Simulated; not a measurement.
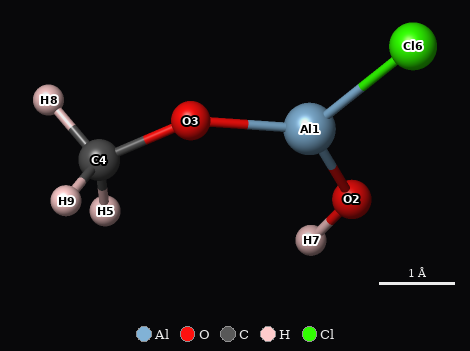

**Figure 1.** The input geometry (ball-and-stick view, seen at a tilt; atoms are numbered from 1 in the order of the input). Sticks mark near contacts.

**CH4AlClO2: single-point calculation**

System: CH4AlClO2.
Method: RKS PBE0-D4/def2-TZVPP.

The geometry is the reactant side of a reaction. The reaction was set up to form O2–H5 and Al1–C4 and to break Al1–O2 and C4–H5 (atoms counted from 1 in the order of the input); sticks are drawn by distance alone. The geometry comes from this level: PBE0-D4/def2-TZVP.

## Log
```
Functional definition: PBE0
  name "PBE0"
  cite "Adamo & Barone, J. Chem. Phys. 110, 6158 (1999) doi:10.1063/1.478522"
  cite "Perdew, Burke & Ernzerhof, Phys. Rev. Lett. 77, 3865 (1996) doi:10.1103/PhysRevLett.77.3865"
  parent pbe
  parameter a = 0.25
  parameter kappa = 0.804
  parameter beta = 0.06672455060314922
  exchange = (1 - a)*pbe_x(kappa = kappa, mu = beta*pi^2/3) + a*exact_x
  correlation = pbe_c(beta = beta)
1343 factors; their error is unknown
mean field evaluation 1: about -24300.0781 eV, gradient 7.8e1 eV
mean field evaluation 2: about -24282.2023 eV, gradient 1.2e2 eV
mean field evaluation 4: about -24310.4129 eV, gradient 4.8e0 eV
mean field evaluation 8: about -24310.4566 eV, gradient 1.6e-1 eV
mean field evaluation 16: about -24310.5037 eV, gradient 9.2e-5 eV
mean field -24310.50373231 eV, -893.3945339111 hartree, gradient 4.0e-5 eV, S^2 0.000000; 0 other end points of the search recorded, 0 dependent functions left out
reference -24310.50376671 eV, -893.3945351753 hartree; 28, 28 occupied and 205, 205 virtual orbitals, 1343 factors
Total energy: -24310.65246318 eV, -893.3999996697 hartree
```

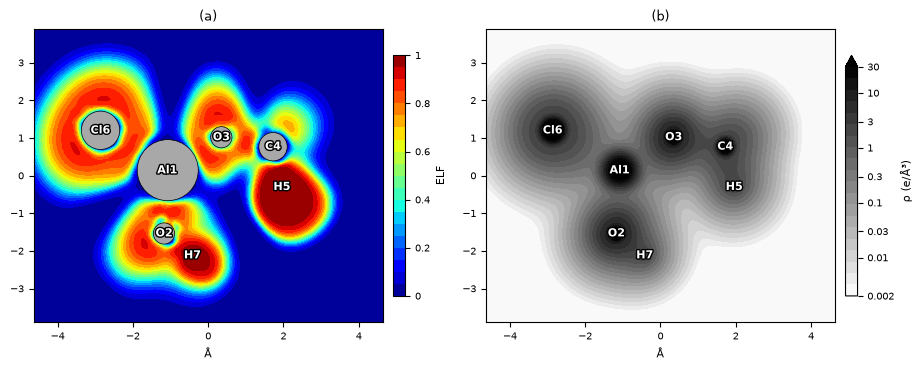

**Figure 2.** (a) electron localisation function; (b) total electron density on the plane of atoms O3, C4 and H5. Grey discs, where drawn, cover atomic cores. C–O (1.40 Å): ρ at the midpoint is about 2.1 e/Å³, with its minimum of 1.8 e/Å³ about 0.5 Å from C; the ELF peaks at about 0.90 between the atoms, which marks a shared but strongly polarised pair. Al–O (1.67 Å): ρ at the midpoint is about 0.93 e/Å³; the ELF peaks at about 0.85 in the valence shell of O, 0.6 Å from its nucleus, and is about 0.45 at the midpoint. Al–Cl (2.08 Å): ρ at the midpoint is about 0.77 e/Å³; the ELF peaks at about 0.85 in the valence shell of Cl, 0.9 Å from its nucleus, and is about 0.80 at the midpoint.

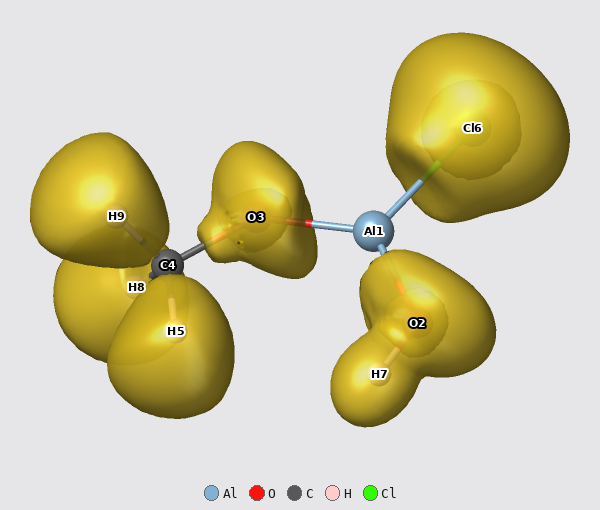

**Figure 3.** Isosurface of the ELF at 0.75 (yellow), seen at a tilt. Core shells and regions of very low density are left out. Along the contacts the grid gives the following. Al–O (1.67 Å): the ELF peaks at about 0.85 in the valence shell of O, 0.6 Å from its nucleus, and is about 0.45 at the midpoint.

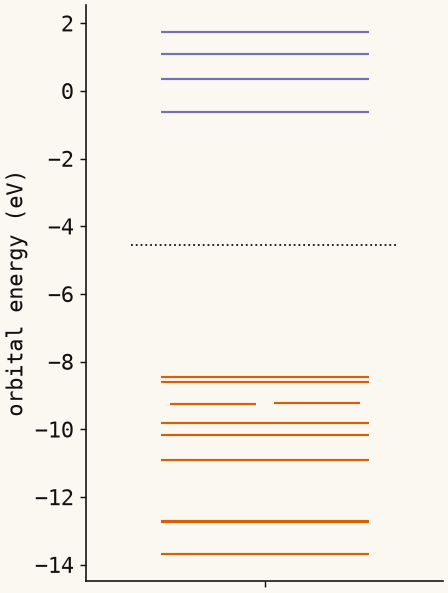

**Figure 4.** Orbital energies near the frontier; the dotted line parts filled from empty levels, and levels within 0.02 eV of each other stand side by side. Highest filled −8.46 eV, lowest empty −0.64 eV, 7.82 eV apart.

The run was set up as follows.

## Input file
```yaml
crystal:
  periodic: [false, false, false]
  atoms:
    - {symbol: Al, position_ang: [-0.486886, -0.557032, 1.181975]}
    - {symbol: O, position_ang: [-0.817486, 0.926216, 1.908689]}
    - {symbol: O, position_ang: [0.158120, -0.750353, -0.347373]}
    - {symbol: C, position_ang: [0.588091, 0.056251, -1.402616]}
    - {symbol: H, position_ang: [0.477097, 1.127428, -1.191141]}
    - {symbol: Cl, position_ang: [-0.915596, -2.269377, 2.273252]}
    - {symbol: H, position_ang: [-0.660228, 1.774717, 1.499490]}
    - {symbol: H, position_ang: [0.012922, -0.170340, -2.305789]}
    - {symbol: H, position_ang: [1.643866, -0.137510, -1.616388]}
basis:
  gaussian: {orbitals: def2-TZVPP}
hamiltonian: {xc: pbe0, dispersion: d4}
output: {orbitals: {seedname: orbitals}}
```

Launch command:
```bash
dft run in.yaml --threads 4 --pin off --events-out ev --progress --plain --max-ram 9574MiB
```

## Results in brief

- outcome: converged
- total energy: −24310.6525 eV
- mean-field energy: −24310.5038 eV
- dispersion energy: −0.1487 eV
- SCF solution under orbital rotations: stable
- HOMO: −8.46 eV
- LUMO: −0.64 eV
- hardware: 4 threads of Intel Xeon @ 2.50GHz, 180 GiB of memory available, shared host
- wall time: 5.5 s (CPU time 18 s)
- peak memory: 0.57 GiB
